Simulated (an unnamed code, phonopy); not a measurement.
# How KI (Fm-3m) expands on warming, part 4 of 5

Wanted: α(T), C_P(T) and B(T) of KI in the quasi-harmonic approximation.

What experiment has found for this phase:
- volume expansion coefficient 113.7 1e-6/K near room temperature (given in “Descriptors for thermal expansion in solids”, 2017, arXiv:1701.03966)

unnamed code; DFT LDA, scalar-relativistic, plane waves, PAW.

So far, principal linear expansion coefficients at 298 K (× 1e-6/K): step 6 (the quasi-harmonic study, cutoff 487.2 eV, k-mesh 8×8×8) 71.8.

### Step 8. Phonons on strained cells, k-mesh 4×4×4, q-mesh 4×4×4

Thermal expansion follows from how the free energy of the vibrations (and of the electrons in a metal) changes with strain, so the program makes strained cells, their phonons and a fit in one run.

This step: DFT LDA, scalar-relativistic, plane waves, PAW (unnamed code).

input.yaml

```yaml
crystal:
  lattice:
    - [0.0, 3.4087162881, 3.4087162881]
    - [3.4087162881, 0.0, 3.4087162881]
    - [3.4087162881, 3.4087162881, 0.0]
  atoms:
    - { symbol: K, position: [0.0, 0.0, 0.0] }
    - { symbol: I, position: [0.5, 0.5, 0.5] }
kpoints:
  mp_grid: { grid: [4, 4, 4] }
hamiltonian:
  xc: lda
scf:
  occupations: { method: fixed }
output:
  eigenvalues: true
phonons:
  method: dfpt
  qmesh: [4, 4, 4]
  temperatures: { t_max: 500.0, t_step: 25 }
  thermal_expansion: {}
```

Started as:

```console
dft run input.yaml --threads 4 --pin off --max-ram 16384MiB --backend cpu --events-out ev --progress --plain --runs-dir out
```

Numbers of over 12 decimals in the logs are rounded to 6 here.

The program printed:

```text
[...]
Crystal: 2 atoms, lattice volume = 79.214 Å³
Basis set: ecut = 487.2 eV, 1917 PW (Γ), exchange–correlation on 72×72×72 points (8 copies of the dense FFT grid, shifted against one another)
Bands: 17, of which v1, the nominal top of the filled ones, is band 13 counted from 1 (12 counted from 0)
Symmetry: 48 space group operations
[...]
k-points: 8 of 64
[...]
SCF iter   1: F=—  HF=-8855.099922 eV  |F-HF|=—  |Δ(HF+E_count)|=         —  Δρ=4.78e-3  dr2=7.90e-3  ethr=1.77e-3  ⟨swp⟩=5.5  Hψ=654  notcnv=0  defer=13
[...]
SCF iter   9: F=-8855.096862 eV  HF=-8855.096862 eV  |F-HF|=1.82e-12  |Δ(HF+E_count)|=  3.09e-11  Δρ=3.12e-8  dr2=1.63e-12  ethr=1.00e-12  ⟨swp⟩=10.5  Hψ=846  notcnv=0
SCF 1 converged in 9 iterations: F = -8855.096862 eV  dr2 = 1.63e-12
[...]
relax step   1: F+E_penalty+E_count = -8855.09686203 eV  Δ(F+E_penalty+E_count) = +0.000e0 eV  max|allowed force component| = 2.025e-29 eV/Å  Δτ_max = 0.0000 Å  (9 SCF iters, accepted)
SCF converged after 9 iterations
Free energy (F): -8855.096862 eV
[...]
Internal energy: -8855.096862 eV  (E = F + TS)
E sigma→0 (E₀):  -8855.096862 eV
Fermi energy:    2.902469 eV
[...]
--- Stress (GPa, compression-positive) ---
        0.013557      -0.000000      -0.000000
        0.000000       0.013557      -0.000000
       -0.000000      -0.000000       0.013557
  P = ⅓ Tr σ = 0.0136 GPa (0.136 kbar)
--- Band table (eV; the first three rows and the last of 8) ---
  k-point 0: bands = [... 9 lower, -7.8918, 2.9025, 2.9025, 2.9025, 6.7705, 9.1381, 9.1381, 9.1381]
  k-point 1: bands = [... 9 lower, -7.6201, 1.9361, 2.6599, 2.6599, 7.9135, 9.3654, 9.8227, 9.8227]
  k-point 2: bands = [... 9 lower, -7.3948, 1.2487, 2.4457, 2.4457, 8.2647, 10.6272, 11.1147, 11.1147]
  k-point 7: bands = [... 9 lower, -7.5673, 2.0078, 2.0078, 2.1307, 9.1794, 9.1794, 9.5841, 11.2371]
── thermal expansion: 3 new cells, 3 in all ──
thermal expansion: relaxation of cell 2
thermal expansion: relaxation of cell 3
── thermal expansion: 2 new cells, 5 in all ──
thermal expansion: relaxation of cell 4
thermal expansion: lower-state search of cell 4
thermal expansion: phonons of cell 4
thermal expansion: relaxation of cell 5
thermal expansion: phonons of cell 5
── thermal expansion: 6 new cells, 11 in all ──
thermal expansion: relaxation of cell 6
thermal expansion: relaxation of cell 7
thermal expansion: relaxation of cell 8
thermal expansion: relaxation of cell 9
thermal expansion: relaxation of cell 10
thermal expansion: relaxation of cell 11
thermal expansion: phonons of cell 6
thermal expansion: phonons of cell 7
thermal expansion: phonons of cell 8
--- Relaxed structure (1 steps of the walk, 1 accepted, 0 SCFs on fresh bases) ---
  F+E_penalty+E_count = -8855.09686203 eV   max|allowed force component| = 2.025e-29 eV/Å
  atoms:
    - { symbol: K, position: [0.0, 0.0, 0.0] }
    - { symbol: I, position: [0.5, 0.5, 0.5] }
--- Thermal expansion: 11 cells in 3 rounds, 0 GPa ---
  no lower state was reached at cell 4
  without vibrations: a 4.82202, b 4.82202, c 4.82202 Å, V 79.2814 Å³, B 16.00 GPa
  at 0 K: a 4.83335, b 4.83335, c 4.83335 Å, V 79.8416 Å³, B 15.64 GPa
  zero-point expansion: a +0.235, b +0.235, c +0.235, V +0.707 %
[...]
0.00    4.83335    4.83335    4.83335    79.8416 |    0.00    0.00    0.00    0.00 |   87.46 |     0.000     0.000 |    15.64    15.64
    50.00    4.83511    4.83511    4.83511    79.9291 |   18.88   18.88   18.88   56.63 |  100.78 |    32.060    31.940 |    15.47    15.53
   100.00    4.84130    4.84130    4.84130    80.2363 |   30.00   30.00   30.00   89.99 |  107.30 |    44.473    43.884 |    15.05    15.25
   150.00    4.84911    4.84911    4.84911    80.6254 |   34.04   34.04   34.04  102.11 |  111.47 |    48.195    47.087 |    14.59    14.93
   200.00    4.85769    4.85769    4.85769    81.0539 |   36.52   36.52   36.52  109.56 |  115.01 |    49.958    48.305 |    14.11    14.59
   250.00    4.86682    4.86682    4.86682    81.5120 |   38.60   38.60   38.60  115.80 |  118.38 |    51.123    48.884 |    13.61    14.23
   298.15    4.87611    4.87611    4.87611    81.9793 |   40.55   40.55   40.55  121.65 |       - |    52.050    49.191 |    13.12    13.88
   325.00    4.88149    4.88149    4.88149    82.2512 |   41.67   41.67   41.67  125.01 |  123.53 |    52.538    49.307 |    12.84    13.68
   375.00    4.89194    4.89194    4.89194    82.7804 |   43.88   43.88   43.88  131.63 |  127.16 |    53.448    49.460 |    12.31    13.30
   425.00    4.90297    4.90297    4.90297    83.3420 |   46.31   46.31   46.31  138.92 |  131.04 |    54.405    49.561 |    11.77    12.92
   475.00    4.91467    4.91467    4.91467    83.9397 |   49.04   49.04   49.04  147.13 |  135.22 |    55.454    49.632 |    11.20    12.52
   500.00    4.92079    4.92079    4.92079    84.2537 |   50.55   50.55   50.55  151.65 |  137.45 |    56.026    49.659 |    10.91    12.31
[...]
vibrations' free energy: its fit leaves 0.0003 meV an atom at the most
  the electrons' free energy at temperature is not in it: every band gap is over 0.52 eV
  free energies summed between the sampled wave vectors
[...]
band gaps on the cells' k-points are 3.618 to 3.947 eV
```

Run time: 3.1 min. Hardware: 4 threads of Intel Xeon Platinum 8488C (Sapphire Rapids), shared host; peak memory 0.73 GiB; 11 min of CPU time.

Numbers from this step:

```
pressure                                         : 0.01356 GPa
gap on the k-mesh                                : 3.868 eV
volume expansion coefficient at 298 K            : 121.7 1e-6/K
C_P at 298 K                                     : 26.02 J/mol-atom/K
entropy at 298 K                                 : 52.42 J/mol-atom/K
isothermal bulk modulus at 298 K                 : 13.12 GPa
Grüneisen parameter at 298 K                     : 1.602
volume at 298 K                                  : 40.99 Å³/atom
principal linear expansion coefficients at 298 K : 40.55, 40.55, 40.55 1e-6/K
```

Strained cells of the study; zero-point energy where phonons were solved; the pressures are stresses at a fixed cutoff and can carry an offset from the finite basis. Expansion cells, by row:

| cell | \|a\| (Å) | \|b\| (Å) | \|c\| (Å) | V (Å³/atom) | E - E_lowest (meV/atom) | pressure, compression positive (GPa) | gap (eV) | zero-point energy (meV/atom) |
| --- | --- | --- | --- | --- | --- | --- | --- | --- |
| 1 | 4.821 | 4.821 | 4.821 | 39.61 | 0 | 0.008 | 3.868 | - |
| 2 | 4.859 | 4.859 | 4.859 | 40.57 | 1.028 | -0.354 | 3.806 | - |
| 3 | 4.782 | 4.782 | 4.782 | 38.67 | 1.246 | 0.415 | 3.933 | - |
| 4 | 4.822 | 4.822 | 4.822 | 39.65 | 0 | -0.011 | 3.865 | 15.39 |
| 5 | 4.847 | 4.847 | 4.847 | 40.25 | 0.456 | -0.241 | 3.826 | 14.97 |
| 6 | 4.884 | 4.884 | 4.884 | 41.2 | 2.832 | -0.566 | 3.766 | 14.34 |
| 7 | 4.916 | 4.916 | 4.916 | 41.99 | 6.216 | -0.805 | 3.719 | 13.83 |
| 8 | 4.947 | 4.947 | 4.947 | 42.81 | 10.82 | -1.02 | 3.673 | 13.32 |
| 9 | 4.775 | 4.775 | 4.775 | 38.48 | 1.788 | 0.504 | 3.947 | - |
| 10 | 4.799 | 4.799 | 4.799 | 39.06 | 0.429 | 0.238 | 3.905 | - |
| 11 | 4.987 | 4.987 | 4.987 | 43.84 | 18.18 | -1.259 | 3.618 | - |

Quasi-harmonic; a, b, c are the run's own cell vectors. Expansion, by row:

| T (K) | a (Å) | b (Å) | c (Å) | alpha (deg) | beta (deg) | gamma (deg) | cell volume (Å³/cell) | alpha_a (1e-6/K) | alpha_b (1e-6/K) | alpha_c (1e-6/K) | alpha_V (1e-6/K) | C_P (J/mol-atom/K) | C_V (J/mol-atom/K) | S (J/mol-atom/K) | B_T (GPa) | B_S (GPa) | Grueneisen | extrapolation | fit error (1e-6/K) |
| --- | --- | --- | --- | --- | --- | --- | --- | --- | --- | --- | --- | --- | --- | --- | --- | --- | --- | --- | --- |
| 0 | 4.833 | 4.833 | 4.833 | 60 | 60 | 60 | 79.84 | 0 | 0 | 0 | 0 | 0 | 0 | 0 | 15.64 | 15.64 | - | 0 | 0 |
| 25 | 4.834 | 4.834 | 4.834 | 60 | 60 | 60 | 79.85 | 6.24 | 6.24 | 6.24 | 18.71 | 7.768 | 7.764 | 4.052 | 15.61 | 15.62 | 0.904 | 0 | 0.01 |
| 50 | 4.835 | 4.835 | 4.835 | 60 | 60 | 60 | 79.93 | 18.88 | 18.88 | 18.88 | 56.63 | 16.03 | 15.97 | 12.24 | 15.47 | 15.53 | 1.32 | 0 | 0.01 |
| 75 | 4.838 | 4.838 | 4.838 | 60 | 60 | 60 | 80.07 | 26.13 | 26.13 | 26.13 | 78.39 | 20.18 | 20.01 | 19.63 | 15.27 | 15.4 | 1.442 | 0 | 0.02 |
| 100 | 4.841 | 4.841 | 4.841 | 60 | 60 | 60 | 80.24 | 30 | 30 | 30 | 89.99 | 22.24 | 21.94 | 25.75 | 15.05 | 15.25 | 1.491 | 0 | 0.03 |
| 125 | 4.845 | 4.845 | 4.845 | 60 | 60 | 60 | 80.42 | 32.36 | 32.36 | 32.36 | 97.09 | 23.38 | 22.96 | 30.84 | 14.82 | 15.09 | 1.518 | 0 | 0.04 |
| 150 | 4.849 | 4.849 | 4.849 | 60 | 60 | 60 | 80.63 | 34.04 | 34.04 | 34.04 | 102.1 | 24.1 | 23.54 | 35.17 | 14.59 | 14.93 | 1.536 | 0 | 0.04 |
| 175 | 4.853 | 4.853 | 4.853 | 60 | 60 | 60 | 80.84 | 35.37 | 35.37 | 35.37 | 106.1 | 24.6 | 23.91 | 38.93 | 14.35 | 14.76 | 1.55 | 0 | 0.04 |
| 200 | 4.858 | 4.858 | 4.858 | 60 | 60 | 60 | 81.05 | 36.52 | 36.52 | 36.52 | 109.6 | 24.98 | 24.15 | 42.24 | 14.11 | 14.59 | 1.562 | 0 | 0.04 |
| 225 | 4.862 | 4.862 | 4.862 | 60 | 60 | 60 | 81.28 | 37.58 | 37.58 | 37.58 | 112.7 | 25.29 | 24.32 | 45.2 | 13.86 | 14.41 | 1.572 | 0 | 0.04 |
| 250 | 4.867 | 4.867 | 4.867 | 60 | 60 | 60 | 81.51 | 38.6 | 38.6 | 38.6 | 115.8 | 25.56 | 24.44 | 47.88 | 13.61 | 14.23 | 1.583 | 0 | 0.05 |
| 275 | 4.872 | 4.872 | 4.872 | 60 | 60 | 60 | 81.75 | 39.61 | 39.61 | 39.61 | 118.8 | 25.81 | 24.53 | 50.32 | 13.36 | 14.05 | 1.593 | 0 | 0.06 |
| 298.1 | 4.876 | 4.876 | 4.876 | 60 | 60 | 60 | 81.98 | 40.55 | 40.55 | 40.55 | 121.7 | 26.02 | 24.6 | 52.42 | 13.12 | 13.88 | 1.602 | 0 | 0.07 |
| 300 | 4.876 | 4.876 | 4.876 | 60 | 60 | 60 | 82 | 40.63 | 40.63 | 40.63 | 121.9 | 26.04 | 24.6 | 52.58 | 13.1 | 13.87 | 1.603 | 0 | 0.07 |
| 325 | 4.881 | 4.881 | 4.881 | 60 | 60 | 60 | 82.25 | 41.67 | 41.67 | 41.67 | 125 | 26.27 | 24.65 | 54.67 | 12.84 | 13.68 | 1.613 | 0 | 0.08 |
| 350 | 4.887 | 4.887 | 4.887 | 60 | 60 | 60 | 82.51 | 42.75 | 42.75 | 42.75 | 128.2 | 26.5 | 24.7 | 56.63 | 12.58 | 13.5 | 1.623 | 0 | 0.1 |
| 375 | 4.892 | 4.892 | 4.892 | 60 | 60 | 60 | 82.78 | 43.88 | 43.88 | 43.88 | 131.6 | 26.72 | 24.73 | 58.46 | 12.31 | 13.3 | 1.633 | 0 | 0.11 |
| 400 | 4.897 | 4.897 | 4.897 | 60 | 60 | 60 | 83.06 | 45.06 | 45.06 | 45.06 | 135.2 | 26.96 | 24.76 | 60.2 | 12.04 | 13.11 | 1.644 | 0 | 0.11 |
| 425 | 4.903 | 4.903 | 4.903 | 60 | 60 | 60 | 83.34 | 46.31 | 46.31 | 46.31 | 138.9 | 27.2 | 24.78 | 61.84 | 11.77 | 12.92 | 1.655 | 0 | 0.09 |
| 450 | 4.909 | 4.909 | 4.909 | 60 | 60 | 60 | 83.64 | 47.63 | 47.63 | 47.63 | 142.9 | 27.46 | 24.8 | 63.4 | 11.49 | 12.72 | 1.667 | 0 | 0.07 |
| 475 | 4.915 | 4.915 | 4.915 | 60 | 60 | 60 | 83.94 | 49.04 | 49.04 | 49.04 | 147.1 | 27.73 | 24.82 | 64.89 | 11.2 | 12.52 | 1.679 | 0 | 0.07 |
| 500 | 4.921 | 4.921 | 4.921 | 60 | 60 | 60 | 84.25 | 50.55 | 50.55 | 50.55 | 151.7 | 28.01 | 24.83 | 66.32 | 10.91 | 12.31 | 1.691 | 0 | 0.15 |

Expansion coefficient against temperature; values in 1e-6/K:

| temperature (K) | volume | principal 1 |
| --- | --- | --- |
| 0 | 0 | 0 |
| 25 | 18.7 | 6.24 |
| 50 | 56.6 | 18.9 |
| 75 | 78.4 | 26.1 |
| 100 | 90.0 | 30 |
| 125 | 97.1 | 32.4 |
| 150 | 102 | 34.0 |
| 175 | 106 | 35.4 |
| 200 | 110 | 36.5 |
| 225 | 113 | 37.6 |
| 250 | 116 | 38.6 |
| 275 | 119 | 39.6 |
| 298 | 122 | 40.5 |
| 300 | 122 | 40.6 |
| 325 | 125 | 41.7 |
| 350 | 128 | 42.8 |
| 375 | 132 | 43.9 |
| 400 | 135 | 45.1 |
| 425 | 139 | 46.3 |
| 450 | 143 | 47.6 |
| 475 | 147 | 49.0 |
| 500 | 152 | 50.5 |

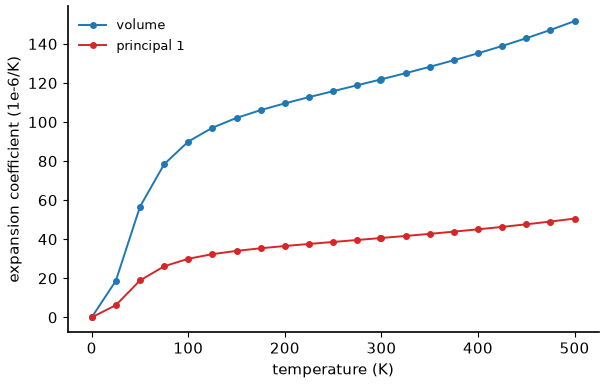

Expansion coefficient, plotted against temperature.

Changing the q-mesh (1×1×1 → 4×4×4) and the k-mesh (8×8×8 → 4×4×4) takes the volume expansion at 298 K from 216 to 122 × 10⁻⁶/K and B_T from 11.4 to 13.1 GPa.

### Step 9. Quasi-harmonic fit by phonopy

This step: DFT LDA, scalar-relativistic, plane waves, PAW (phonopy 4.10.0).

Numbers from this step:

| Quantity | Value |
| --- | --- |
| volume expansion coefficient at 300 K | 122.1 1e-6/K |
| isothermal bulk modulus at 300 K | 13.08 GPa |
| C_P at 300 K | 26.07 J/mol-atom/K |
| Grüneisen parameter at 300 K | 1.603 |

Energy (each curve on its own zero) against volume; values in meV/atom:

| volume (Å³/atom) | static | F at 0 K | F at 300 K | F at 500 K |
| --- | --- | --- | --- | --- |
| 39.65 | 0 | 1.02 | 4.72 | 7.77 |
| 40.25 | 0.46 | 1.06 | 3.36 | 5.24 |
| 41.20 | 2.83 | 2.8 | 2.81 | 2.8 |
| 41.99 | 6.22 | 5.67 | 3.71 | 2.08 |
| 42.81 | 10.8 | 9.77 | 5.73 | 2.42 |

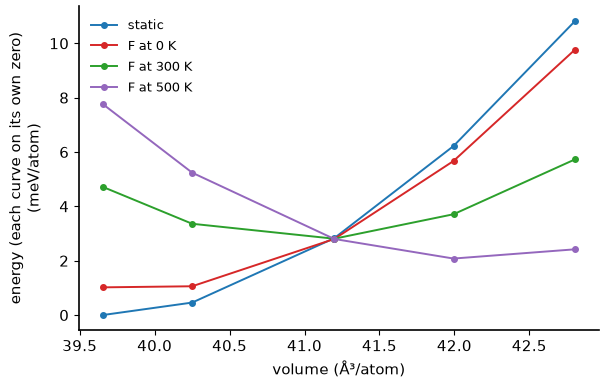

Energy (each curve on its own zero) against volume.

Phonopy-qha, vinet fit of F(V) at each temperature. Qha vinet, by row:

| T (K) | fitted volume (Å³/atom) | alpha_V (1e-6/K) | B_T (GPa) | C_P (J/mol-atom/K) | Grueneisen |
| --- | --- | --- | --- | --- | --- |
| 75 | 40.03 | 77.14 | 15.19 | 20.23 | 1.411 |
| 100 | 40.12 | 89.69 | 14.98 | 22.34 | 1.479 |
| 125 | 40.21 | 97.18 | 14.75 | 23.47 | 1.513 |
| 150 | 40.31 | 102.3 | 14.53 | 24.18 | 1.533 |
| 175 | 40.42 | 106.4 | 14.3 | 24.66 | 1.548 |
| 200 | 40.53 | 109.9 | 14.06 | 25.03 | 1.561 |
| 225 | 40.64 | 113 | 13.82 | 25.34 | 1.572 |
| 250 | 40.76 | 116.1 | 13.58 | 25.6 | 1.583 |
| 275 | 40.88 | 119.1 | 13.33 | 25.84 | 1.593 |
| 300 | 41 | 122.1 | 13.08 | 26.07 | 1.603 |
| 325 | 41.13 | 125.2 | 12.83 | 26.29 | 1.613 |
| 350 | 41.26 | 128.3 | 12.57 | 26.52 | 1.624 |
| 375 | 41.39 | 131.7 | 12.31 | 26.74 | 1.634 |
| 400 | 41.53 | 135.2 | 12.05 | 26.97 | 1.645 |
| 425 | 41.67 | 138.8 | 11.78 | 27.21 | 1.656 |
| 450 | 41.82 | 142.7 | 11.51 | 27.47 | 1.668 |
| 475 | 41.97 | 146.8 | 11.23 | 27.73 | 1.679 |

Table of volume expansion coefficient by temperature; values in 1e-6/K:

| temperature (K) | phonopy-qha, Vinet | unnamed code's own study |
| --- | --- | --- |
| 75 | 77.1 | 78.4 |
| 100 | 89.7 | 90.0 |
| 125 | 97.2 | 97.1 |
| 150 | 102 | 102 |
| 175 | 106 | 106 |
| 200 | 110 | 110 |
| 225 | 113 | 113 |
| 250 | 116 | 116 |
| 275 | 119 | 119 |
| 300 | 122 | 122 |
| 325 | 125 | 125 |
| 350 | 128 | 128 |
| 375 | 132 | 132 |
| 400 | 135 | 135 |
| 425 | 139 | 139 |
| 450 | 143 | 143 |
| 475 | 147 | 147 |

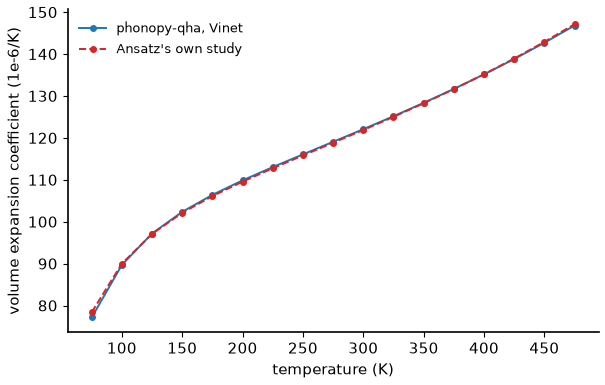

Volume expansion coefficient, plotted against temperature.

The fit gives a volume expansion of 122 × 10⁻⁶/K at 300 K, against 122 at 298 K from the study itself, whose static fit uses more cells.

### Step 10. A new level, relaxed again

The functional, the potentials or the cutoff change, so the crystal is relaxed again at the new setting.

This step: DFT LDA, scalar-relativistic, plane waves, PAW (unnamed code).

input.yaml, the sections that differ from step 8:

```yaml
kpoints:
  mp_grid: { grid: [8, 8, 8] }
output:
  forces: true
  stress: true
  eigenvalues: true
basis:
  ecutwfc: 320.0
relax:
  adjacent_minimum: "off"
  f_tol: 0.001
  max_steps: 60
  cell: { stress_tol: 0.01 }
# crystal, hamiltonian, scf: as in step 8
# phonons: removed
```

The program printed:

```text
Warning: basis.ecutwfc = 320 eV is below the records' recommended 420 eV, and the density's cutoff is lower with it unless basis.ecutrho_ratio is high enough to keep the records' density cutoff: compare with a run at a higher cutoff
[...]
Crystal: 2 atoms, lattice volume = 79.214 Å³
Basis set: ecut = 320 eV, 965 PW (Γ)
[...]
k-point 28: bands = [... 9 lower, -7.5694, 2.0065, 2.0065, 2.1293, 9.1806, 9.1806, 9.5849, 11.2414]
--- Relaxed structure (1 steps of the walk, 1 accepted, 1 SCFs on fresh bases) ---
[...]
cell:  # Å, volume = 79.2141 Å³
    - [0.0, 3.4087162881, 3.4087162881]
    - [3.4087162881, 0.0, 3.4087162881]
    - [3.4087162881, 3.4087162881, 0.0]
  atoms:
    - { symbol: K, position: [0.0, 0.0, 0.0] }
    - { symbol: I, position: [0.5, 0.5, 0.5] }
[key lines of the parts left out:]
SCF converged after 5 iterations
Free energy (F): -8855.070365 eV
Fermi energy:    2.901898 eV
P = ⅓ Tr σ = -0.0003 GPa (-0.003 kbar)
```

It took 0.82 s on 4 threads; peak memory 0.38 GiB; 2.5 s of CPU time.

Little changed from the start: no atom moved by 0.005 Å and no cell edge by 0.1 %.

This step gave:

- pressure: -2.57e-4 GPa

The residual pressure is -2.6e-4 GPa, small enough for phonons.

### Step 11. Phonons on strained cells, cutoff 320 eV, q-mesh 4×4×4

Thermal expansion follows from how the free energy of the vibrations (and of the electrons in a metal) changes with strain, so the program makes strained cells, their phonons and a fit in one run.

input.yaml, the sections that differ from step 10:

```yaml
output:
  eigenvalues: true
phonons:
  method: dfpt
  qmesh: [4, 4, 4]
  temperatures: { t_max: 500.0, t_step: 25 }
  thermal_expansion: {}
# crystal, kpoints, hamiltonian, scf, basis: as in step 10
# relax: removed
```

The program printed:

```text
[...]
Warning: basis.ecutrho_ratio = 4 (ecutrho = 1280 eV) is below the records' recommended 1680 eV
[...]
Crystal: 2 atoms, lattice volume = 79.214 Å³
Basis set: ecut = 320 eV, 965 PW (Γ), exchange–correlation on 60×60×60 points (8 copies of the dense FFT grid, shifted against one another)
[...]
[key lines of the parts left out:]
SCF converged after 8 iterations
Free energy (F): -8855.070366 eV
Fermi energy:    2.901899 eV
P = ⅓ Tr σ = -0.0003 GPa (-0.003 kbar)
band gaps on the cells' k-points are 3.630 to 3.953 eV
```

It took 8.1 min on 4 threads; peak memory 1.5 GiB; 31 min of CPU time.

Strained cells of the study; zero-point energy where phonons were solved; the pressures are stresses at a fixed cutoff and can carry an offset from the finite basis. Expansion cells, by row:

| cell | \|a\| (Å) | \|b\| (Å) | \|c\| (Å) | V (Å³/atom) | E - E_lowest (meV/atom) | pressure, compression positive (GPa) | gap (eV) | zero-point energy (meV/atom) |
| --- | --- | --- | --- | --- | --- | --- | --- | --- |
| 1 | 4.821 | 4.821 | 4.821 | 39.61 | 0.09 | -0.703 | 3.868 | - |
| 2 | 4.859 | 4.859 | 4.859 | 40.57 | 1.297 | -1.052 | 3.806 | - |
| 3 | 4.782 | 4.782 | 4.782 | 38.67 | 1.129 | -0.307 | 3.934 | - |
| 4 | 4.819 | 4.819 | 4.819 | 39.57 | 0 | -0.685 | 3.871 | 15.5 |
| 5 | 4.843 | 4.843 | 4.843 | 40.17 | 0.411 | -0.908 | 3.832 | 15.09 |
| 6 | 4.878 | 4.878 | 4.878 | 41.05 | 2.576 | -1.204 | 3.776 | 14.5 |
| 7 | 4.908 | 4.908 | 4.908 | 41.8 | 5.66 | -1.427 | 3.731 | 14.01 |
| 8 | 4.938 | 4.938 | 4.938 | 42.58 | 9.782 | -1.624 | 3.686 | 13.53 |
| 9 | 4.771 | 4.771 | 4.771 | 38.41 | 2.128 | -0.196 | 3.953 | - |
| 10 | 4.795 | 4.795 | 4.795 | 38.98 | 0.808 | -0.46 | 3.911 | - |
| 11 | 4.978 | 4.978 | 4.978 | 43.61 | 16.71 | -1.849 | 3.63 | - |

Changing the k-mesh (4×4×4 → 8×8×8) and the cutoff (487.2 → 320 eV) takes the volume expansion at 298 K from 122 to 119 × 10⁻⁶/K and B_T from 13.1 to 13.2 GPa.

### Step 12. Quasi-harmonic fit by phonopy

This step: DFT LDA, scalar-relativistic, plane waves, PAW (phonopy 4.10.0).

Energy (each curve on its own zero) against volume; values in meV/atom:

| volume (Å³/atom) | static | F at 0 K | F at 300 K | F at 500 K |
| --- | --- | --- | --- | --- |
| 39.57 | 0 | 0.97 | 4.46 | 7.36 |
| 40.17 | 0.41 | 0.97 | 3.08 | 4.81 |
| 41.05 | 2.58 | 2.55 | 2.57 | 2.57 |
| 41.80 | 5.66 | 5.15 | 3.31 | 1.79 |
| 42.58 | 9.78 | 8.79 | 5.01 | 1.91 |

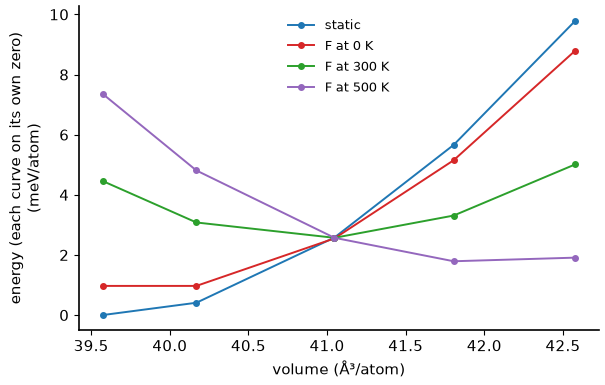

Energy (each curve on its own zero) against volume.

The fit gives a volume expansion of 121 × 10⁻⁶/K at 300 K, against 119 at 298 K from the study itself, whose static fit uses more cells.

(Part 4 of 5 ends here.)

[Logs are printed without paths, hosts, clocks, repeated set-up lines and the standing remarks that a program may print on its own settings, such as how far it seeks lower states.]

[Hosts, paths, dates, database ids (printed as entryN), source tags and the programs' standing remarks are cut or masked in the printed files.]

[A step with changed settings may run another functional than the one named; its input shows which.]
